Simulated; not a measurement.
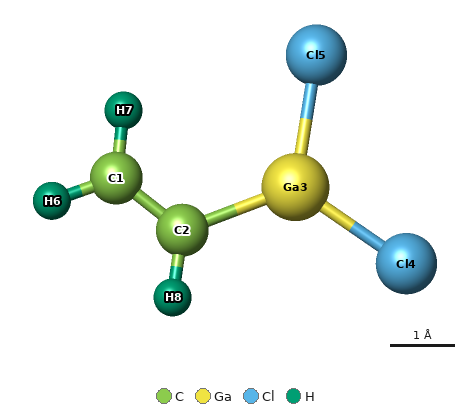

*The input geometry (ball-and-stick view, seen on its broad side; atoms are numbered from 1 in the order of the input). Sticks mark near contacts.*

# Molecular dynamics of C₂H₃Cl₂Ga (part 1 of 3)

The run: molecular dynamics of C₂H₃Cl₂Ga. Method and program: RKS r2SCAN-rvv10/def2-SVP.

The geometry comes from this level: PBE0-D4/def2-TZVP. Figures and captions count atoms from 1; the log counts them from 0 in places.

## Input file
```yaml
crystal:
  periodic: [false, false, false]
  atoms:
    - {symbol: C, position_ang: [0.786911, 0.535067, 1.116899]}
    - {symbol: C, position_ang: [-0.133252, -0.318561, 0.676416]}
    - {symbol: Ga, position_ang: [-0.626258, -0.347728, -1.187178]}
    - {symbol: Cl, position_ang: [-2.087914, -1.657252, -2.020156]}
    - {symbol: Cl, position_ang: [0.304160, 0.986292, -2.573261]}
    - {symbol: H, position_ang: [1.081115, 0.570826, 2.163085]}
    - {symbol: H, position_ang: [1.287513, 1.235856, 0.454697]}
    - {symbol: H, position_ang: [-0.612285, -1.004500, 1.369497]}
basis:
  gaussian: {orbitals: def2-SVP}
hamiltonian: {xc: {name: r2SCAN}, dispersion: rvv10}
md: {timestep: 1 fs, n_steps: 50, ensemble: nve, temperature: 1500, initial_velocities: maxwell_boltzmann, seed: 425}
```

Hardware: 4 threads of Intel Xeon, 15 GiB of memory available, shared host.

Launch command:
```bash
dft run in.yaml --threads 4 --pin off --events-out ev --progress --plain --max-ram 10444MiB
```

## Log
```
Functional definition: r2SCAN+rVV10
  name "r2SCAN+rVV10"
  cite "Furness, Kaplan, Ning, Perdew & Sun, J. Phys. Chem. Lett. 11, 8208 (2020) doi:10.1021/acs.jpclett.0c02405"
  cite "Furness, Kaplan, Ning, Perdew & Sun, J. Phys. Chem. Lett. 11, 9248 (2020) doi:10.1021/acs.jpclett.0c03077"
  cite "Vydrov & Van Voorhis, J. Chem. Phys. 133, 244103 (2010) doi:10.1063/1.3521275"
  cite "Sabatini, Gorni & de Gironcoli, Phys. Rev. B 87, 041108(R) (2013) doi:10.1103/PhysRevB.87.041108"
  cite "Ning et al., Phys. Rev. B 106, 075422 (2022) doi:10.1103/PhysRevB.106.075422"
  parent "r2scan"
  parameter k0 = 0.174
  parameter k1 = 0.065
  parameter a1 = 4.9479
  exchange = r2scan_x(k0 = k0, k1 = k1, a1 = a1)
  correlation = r2scan_c + rvv10(11.95, 0.0093)
1235 factors; their error is unknown
mean field evaluation 1: about -79519.6200 eV, gradient 5.3e1 eV
mean field evaluation 2: about -79500.1297 eV, gradient 9.7e1 eV
mean field evaluation 4: about -79526.1585 eV, gradient 8.0e0 eV
mean field evaluation 8: about -79526.3303 eV, gradient 4.2e-2 eV
mean field evaluation 16: about -79526.2605 eV, gradient 5.4e-5 eV
mean field -79526.26050929 eV, -2922.5361688810 hartree, gradient 5.5e-5 eV, S^2 0.000000; 0 other end points of the search recorded, 0 dependent functions left out
the calculation of the forces begins
reference -79526.26051972 eV, -2922.5361692641 hartree; 40, 40 occupied and 71, 71 virtual orbitals, 1235 factors
md step     0: t =     0.00 fs  T =  1500.0 K  F+E_penalty+E_count = -79526.26050929 eV  E_kin = 1.163340 eV  conserved = -79525.09716930 eV  (29 SCF iters)
these checks for a lower state are left out or cut short: starts, cluster_reference, orbital_swaps, neighbouring_geometries, increment
1235 factors; their error is unknown
mean field -79526.13256220 eV, -2922.5314669123 hartree, gradient 1.0e-5 eV, S^2 0.000000; 0 other end points of the search recorded, 0 dependent functions left out
the calculation of the forces begins
reference -79526.13257267 eV, -2922.5314672970 hartree; 40, 40 occupied and 71, 71 virtual orbitals, 1235 factors
md step     1: t =     1.00 fs  T =  1355.3 K  F+E_penalty+E_count = -79526.13256220 eV  E_kin = 1.051130 eV  conserved = -79525.08143210 eV  (32 SCF iters)
[... from here on the SCF iterations and repeated set-up lines of each step are left out, up to the last step ...]
md step     2: t =     2.00 fs  T =  1019.7 K  F+E_penalty+E_count = -79525.85524995 eV  E_kin = 0.790850 eV  conserved = -79525.06440001 eV  (32 SCF iters)
md step     3: t =     3.00 fs  T =   798.0 K  F+E_penalty+E_count = -79525.67898792 eV  E_kin = 0.618900 eV  conserved = -79525.06008835 eV  (32 SCF iters)
md step     4: t =     4.00 fs  T =   793.9 K  F+E_penalty+E_count = -79525.67953014 eV  E_kin = 0.615708 eV  conserved = -79525.06382240 eV  (31 SCF iters)
md step     5: t =     5.00 fs  T =   938.3 K  F+E_penalty+E_count = -79525.79944967 eV  E_kin = 0.727707 eV  conserved = -79525.07174311 eV  (32 SCF iters)
md step     6: t =     6.00 fs  T =  1064.2 K  F+E_penalty+E_count = -79525.90954633 eV  E_kin = 0.825348 eV  conserved = -79525.08419883 eV  (32 SCF iters)
md step     7: t =     7.00 fs  T =   969.5 K  F+E_penalty+E_count = -79525.83950449 eV  E_kin = 0.751908 eV  conserved = -79525.08759686 eV  (32 SCF iters)
md step     8: t =     8.00 fs  T =   701.5 K  F+E_penalty+E_count = -79525.60347532 eV  E_kin = 0.544065 eV  conserved = -79525.05941081 eV  (31 SCF iters)
md step     9: t =     9.00 fs  T =   716.6 K  F+E_penalty+E_count = -79525.60985213 eV  E_kin = 0.555772 eV  conserved = -79525.05407978 eV  (32 SCF iters)
md step    10: t =    10.00 fs  T =  1052.4 K  F+E_penalty+E_count = -79525.90901747 eV  E_kin = 0.816236 eV  conserved = -79525.09278162 eV  (32 SCF iters)
md step    11: t =    11.00 fs  T =  1153.9 K  F+E_penalty+E_count = -79525.98715662 eV  E_kin = 0.894891 eV  conserved = -79525.09226545 eV  (31 SCF iters)
md step    12: t =    12.00 fs  T =   919.8 K  F+E_penalty+E_count = -79525.78494041 eV  E_kin = 0.713396 eV  conserved = -79525.07154453 eV  (32 SCF iters)
md step    13: t =    13.00 fs  T =   655.8 K  F+E_penalty+E_count = -79525.57239197 eV  E_kin = 0.508600 eV  conserved = -79525.06379218 eV  (32 SCF iters)
md step    14: t =    14.00 fs  T =   534.5 K  F+E_penalty+E_count = -79525.47862925 eV  E_kin = 0.414529 eV  conserved = -79525.06410045 eV  (32 SCF iters)
md step    15: t =    15.00 fs  T =   565.6 K  F+E_penalty+E_count = -79525.50456400 eV  E_kin = 0.438682 eV  conserved = -79525.06588196 eV  (32 SCF iters)
md step    16: t =    16.00 fs  T =   695.5 K  F+E_penalty+E_count = -79525.61250799 eV  E_kin = 0.539437 eV  conserved = -79525.07307129 eV  (32 SCF iters)
md step    17: t =    17.00 fs  T =   782.8 K  F+E_penalty+E_count = -79525.69143340 eV  E_kin = 0.607086 eV  conserved = -79525.08434699 eV  (30 SCF iters)
md step    18: t =    18.00 fs  T =   668.2 K  F+E_penalty+E_count = -79525.60097139 eV  E_kin = 0.518240 eV  conserved = -79525.08273152 eV  (30 SCF iters)
md step    19: t =    19.00 fs  T =   469.0 K  F+E_penalty+E_count = -79525.42111090 eV  E_kin = 0.363729 eV  conserved = -79525.05738228 eV  (32 SCF iters)
md step    20: t =    20.00 fs  T =   575.5 K  F+E_penalty+E_count = -79525.50882561 eV  E_kin = 0.446333 eV  conserved = -79525.06249242 eV  (32 SCF iters)
md step    21: t =    21.00 fs  T =   891.1 K  F+E_penalty+E_count = -79525.78456930 eV  E_kin = 0.691116 eV  conserved = -79525.09345313 eV  (32 SCF iters)
md step    22: t =    22.00 fs  T =   947.2 K  F+E_penalty+E_count = -79525.82068923 eV  E_kin = 0.734575 eV  conserved = -79525.08611465 eV  (32 SCF iters)
md step    23: t =    23.00 fs  T =   752.0 K  F+E_penalty+E_count = -79525.65309348 eV  E_kin = 0.583224 eV  conserved = -79525.06986956 eV  (32 SCF iters)
md step    24: t =    24.00 fs  T =   563.5 K  F+E_penalty+E_count = -79525.50168311 eV  E_kin = 0.437010 eV  conserved = -79525.06467325 eV  (32 SCF iters)
md step    25: t =    25.00 fs  T =   505.2 K  F+E_penalty+E_count = -79525.45608256 eV  E_kin = 0.391833 eV  conserved = -79525.06424917 eV  (32 SCF iters)
md step    26: t =    26.00 fs  T =   585.7 K  F+E_penalty+E_count = -79525.52169322 eV  E_kin = 0.454208 eV  conserved = -79525.06748564 eV  (32 SCF iters)
md step    27: t =    27.00 fs  T =   731.2 K  F+E_penalty+E_count = -79525.64325187 eV  E_kin = 0.567080 eV  conserved = -79525.07617166 eV  (32 SCF iters)
md step    28: t =    28.00 fs  T =   791.5 K  F+E_penalty+E_count = -79525.69757174 eV  E_kin = 0.613851 eV  conserved = -79525.08372082 eV  (32 SCF iters)
md step    29: t =    29.00 fs  T =   684.5 K  F+E_penalty+E_count = -79525.60633197 eV  E_kin = 0.530881 eV  conserved = -79525.07545109 eV  (32 SCF iters)
md step    30: t =    30.00 fs  T =   610.1 K  F+E_penalty+E_count = -79525.53081553 eV  E_kin = 0.473146 eV  conserved = -79525.05766903 eV  (32 SCF iters)
md step    31: t =    31.00 fs  T =   807.8 K  F+E_penalty+E_count = -79525.70295387 eV  E_kin = 0.626484 eV  conserved = -79525.07646951 eV  (32 SCF iters)
md step    32: t =    32.00 fs  T =  1013.8 K  F+E_penalty+E_count = -79525.87750950 eV  E_kin = 0.786256 eV  conserved = -79525.09125320 eV  (32 SCF iters)
md step    33: t =    33.00 fs  T =   966.3 K  F+E_penalty+E_count = -79525.82523464 eV  E_kin = 0.749407 eV  conserved = -79525.07582801 eV  (32 SCF iters)
md step    34: t =    34.00 fs  T =   823.9 K  F+E_penalty+E_count = -79525.70850883 eV  E_kin = 0.638966 eV  conserved = -79525.06954312 eV  (32 SCF iters)
md step    35: t =    35.00 fs  T =   725.1 K  F+E_penalty+E_count = -79525.63070694 eV  E_kin = 0.562332 eV  conserved = -79525.06837453 eV  (32 SCF iters)
md step    36: t =    36.00 fs  T =   705.0 K  F+E_penalty+E_count = -79525.61374218 eV  E_kin = 0.546767 eV  conserved = -79525.06697485 eV  (32 SCF iters)
md step    37: t =    37.00 fs  T =   770.6 K  F+E_penalty+E_count = -79525.66857107 eV  E_kin = 0.597624 eV  conserved = -79525.07094745 eV  (30 SCF iters)
md step    38: t =    38.00 fs  T =   848.9 K  F+E_penalty+E_count = -79525.73613155 eV  E_kin = 0.658360 eV  conserved = -79525.07777170 eV  (32 SCF iters)
md step    39: t =    39.00 fs  T =   838.5 K  F+E_penalty+E_count = -79525.72894147 eV  E_kin = 0.650333 eV  conserved = -79525.07860894 eV  (32 SCF iters)
md step    40: t =    40.00 fs  T =   752.1 K  F+E_penalty+E_count = -79525.65453120 eV  E_kin = 0.583280 eV  conserved = -79525.07125102 eV  (32 SCF iters)
md step    41: t =    41.00 fs  T =   741.3 K  F+E_penalty+E_count = -79525.64138864 eV  E_kin = 0.574940 eV  conserved = -79525.06644820 eV  (32 SCF iters)
md step    42: t =    42.00 fs  T =   846.9 K  F+E_penalty+E_count = -79525.73994448 eV  E_kin = 0.656821 eV  conserved = -79525.08312378 eV  (32 SCF iters)
md step    43: t =    43.00 fs  T =   853.4 K  F+E_penalty+E_count = -79525.74302927 eV  E_kin = 0.661843 eV  conserved = -79525.08118589 eV  (32 SCF iters)
md step    44: t =    44.00 fs  T =   744.8 K  F+E_penalty+E_count = -79525.64749308 eV  E_kin = 0.577623 eV  conserved = -79525.06987036 eV  (32 SCF iters)
md step    45: t =    45.00 fs  T =   669.5 K  F+E_penalty+E_count = -79525.58962478 eV  E_kin = 0.519232 eV  conserved = -79525.07039254 eV  (32 SCF iters)
md step    46: t =    46.00 fs  T =   647.0 K  F+E_penalty+E_count = -79525.57127622 eV  E_kin = 0.501804 eV  conserved = -79525.06947234 eV  (32 SCF iters)
md step    47: t =    47.00 fs  T =   675.5 K  F+E_penalty+E_count = -79525.59281036 eV  E_kin = 0.523862 eV  conserved = -79525.06894815 eV  (31 SCF iters)
md step    48: t =    48.00 fs  T =   747.0 K  F+E_penalty+E_count = -79525.65227951 eV  E_kin = 0.579305 eV  conserved = -79525.07297457 eV  (32 SCF iters)
md step    49: t =    49.00 fs  T =   800.4 K  F+E_penalty+E_count = -79525.69687592 eV  E_kin = 0.620738 eV  conserved = -79525.07613834 eV  (31 SCF iters)
these checks for a lower state are left out or cut short: starts, cluster_reference, orbital_swaps, neighbouring_geometries, increment
1235 factors; their error is unknown
mean field -79525.69305861 eV, -2922.5153154530 hartree, gradient 1.4e-5 eV, S^2 0.000000; 0 other end points of the search recorded, 0 dependent functions left out
the calculation of the forces begins
reference -79525.69306882 eV, -2922.5153158284 hartree; 40, 40 occupied and 71, 71 virtual orbitals, 1235 factors
1235 factors; their error is unknown
mean field evaluation 416: about -79525.7611 eV, gradient 2.8e-1 eV
mean field -79525.69305861 eV, -2922.5153154530 hartree, gradient 1.6e-5 eV, S^2 0.000000; 1 other end points of the search recorded, 0 dependent functions left out
the calculation of the forces begins
reference -79525.69306882 eV, -2922.5153158284 hartree; 40, 40 occupied and 71, 71 virtual orbitals, 1235 factors
md step    50: t =    50.00 fs  T =   796.6 K  F+E_penalty+E_count = -79525.69305861 eV  E_kin = 0.617774 eV  conserved = -79525.07528482 eV  (31 SCF iters)
```

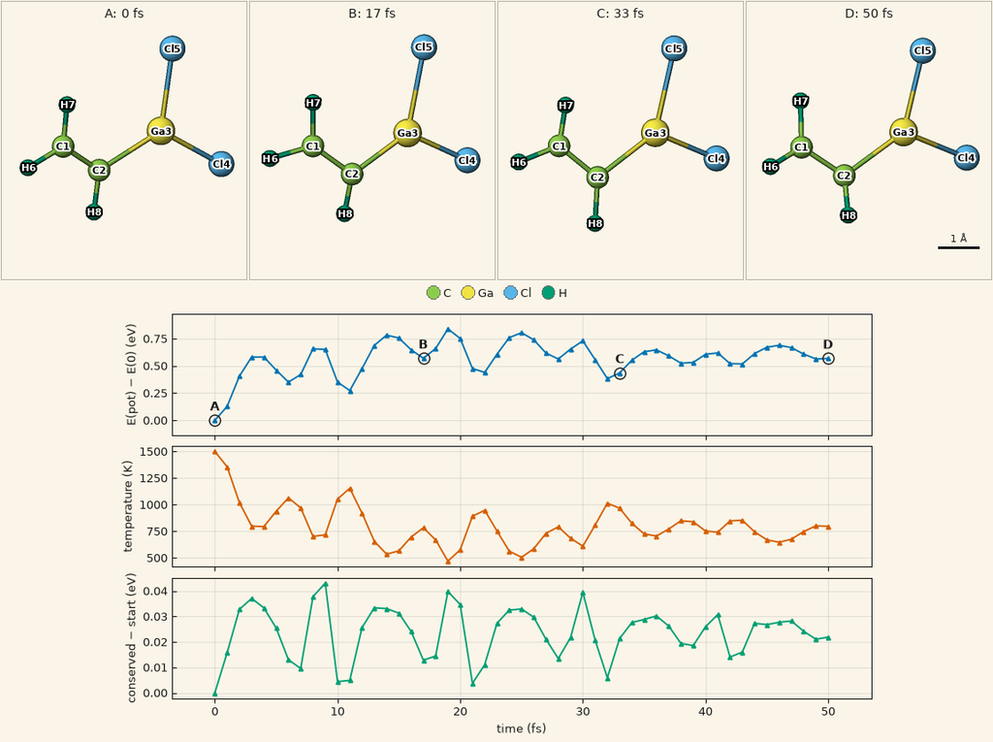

*Frames of the molecular dynamics (ball-and-stick, seen at a tilt) above the curves, on which the letters mark them.*

The trajectory kept here has 51 frames over 50 fs. The temperature starts at 1500 K, ranges from 469 to 1500 K and averages 757 K over the second half. The potential energy ends 0.567 eV above its first value. The conserved quantity stays within 0.043 eV. After an unweighted best fit of the last frame on the first, the root-mean-square displacement is 0.33 Å.

```
Total energy: -79525.69306882 eV, -2922.5153158284 hartree
Atom 0 at     0.574355     0.646077     1.236161 Å, force    -1.148720     1.264495    -2.683352 eV/Å
Atom 1 at    -0.048031    -0.452907     0.756358 Å, force     0.698174     3.045710    -2.003436 eV/Å
Atom 2 at    -0.519489    -0.359915    -1.119604 Å, force    -1.518494    -1.133715    -0.068602 eV/Å
Atom 3 at    -2.123631    -1.520576    -2.130140 Å, force     0.586237     0.224745     0.643392 eV/Å
Atom 4 at     0.177850     0.878319    -2.664788 Å, force     0.562558     0.662489    -0.228766 eV/Å
Atom 5 at     1.057864     0.624368     2.189458 Å, force     0.423370     0.435157     0.937316 eV/Å
Atom 6 at     0.531337     1.616675     0.554749 Å, force     0.527583    -1.684722     1.771303 eV/Å
Atom 7 at    -0.002465    -1.327241     1.282212 Å, force    -0.130708    -2.814159     1.632146 eV/Å
Dipole moment:     0.408605     0.113044     0.695921 e Å
```

## Trajectory as extended XYZ (Å, eV, eV/Å), 51 frames, from step=0 to step=50
```
8
Properties=species:S:1:pos:R:3:forces:R:3 step=0 time_fs=0.0 energy=-79526.26051 temperature=1500.0
C     0.7869    0.5351    1.1169    0.2480   0.2315   0.1125
C    -0.1333   -0.3186    0.6764   -0.3493  -0.2341  -0.5067
Ga   -0.6263   -0.3477   -1.1872    0.0255  -0.0131   0.1496
Cl   -2.0879   -1.6573   -2.0202   -0.0950  -0.0852  -0.0554
Cl    0.3042    0.9863   -2.5733    0.0658   0.0865  -0.0653
H     1.0811    0.5708    2.1631    0.1066   0.0162   0.3651
H     1.2875    1.2359    0.4547    0.1799   0.2518  -0.2399
H    -0.6123   -1.0045    1.3695   -0.1814  -0.2536   0.2400
8
Properties=species:S:1:pos:R:3:forces:R:3 step=1 time_fs=1.0 energy=-79526.13256 temperature=1355.3
C     0.7839    0.5406    1.1067   -0.2323  -0.8214   2.8579
C    -0.1282   -0.3282    0.6690   -0.9500  -1.0241   0.6470
Ga   -0.6266   -0.3494   -1.1825    0.0991   0.0446  -0.0598
Cl   -2.0831   -1.6502   -2.0199   -0.1862  -0.1556  -0.0984
Cl    0.3025    0.9857   -2.5793    0.0300   0.0368   0.0170
H     1.0358    0.5565    2.2430   -0.1497   0.2156  -1.9074
H     1.2512    1.2147    0.4372    0.8389   1.0227  -0.6732
H    -0.6433   -1.0271    1.4014    0.5501   0.6813  -0.7832
8
Properties=species:S:1:pos:R:3:forces:R:3 step=2 time_fs=2.0 energy=-79525.85525 temperature=1019.7
C     0.7808    0.5455    1.0988   -0.7855  -1.5524   4.1808
C    -0.1238   -0.3387    0.6621   -1.2160  -1.3276   1.4458
Ga   -0.6269   -0.3511   -1.1779    0.1718   0.1084  -0.2661
Cl   -2.0783   -1.6433   -2.0198   -0.2785  -0.2269  -0.1431
Cl    0.3008    0.9851   -2.5853   -0.0049  -0.0125   0.0995
H     0.9890    0.5442    2.3047   -0.0747   0.4226  -3.1023
H     1.2228    1.2034    0.4133    1.1805   1.4095  -0.8119
H    -0.6690   -1.0431    1.4258    1.0073   1.1788  -1.4027
8
Properties=species:S:1:pos:R:3:forces:R:3 step=3 time_fs=3.0 energy=-79525.67899 temperature=798.0
C     0.7770    0.5491    1.0942   -1.0287  -1.6381   4.1624
C    -0.1205   -0.3502    0.6563   -1.1982  -1.2429   1.8774
Ga   -0.6272   -0.3528   -1.1733    0.2505   0.1791  -0.4552
Cl   -2.0736   -1.6364   -2.0196   -0.3734  -0.2998  -0.1912
Cl    0.2992    0.9845   -2.5913   -0.0383  -0.0603   0.1805
H     0.9416    0.5359    2.3367    0.1253   0.5892  -3.5566
H     1.2058    1.2056    0.3817    1.0600   1.1610  -0.3723
H    -0.6850   -1.0479    1.4368    1.2028   1.3118  -1.6449
```
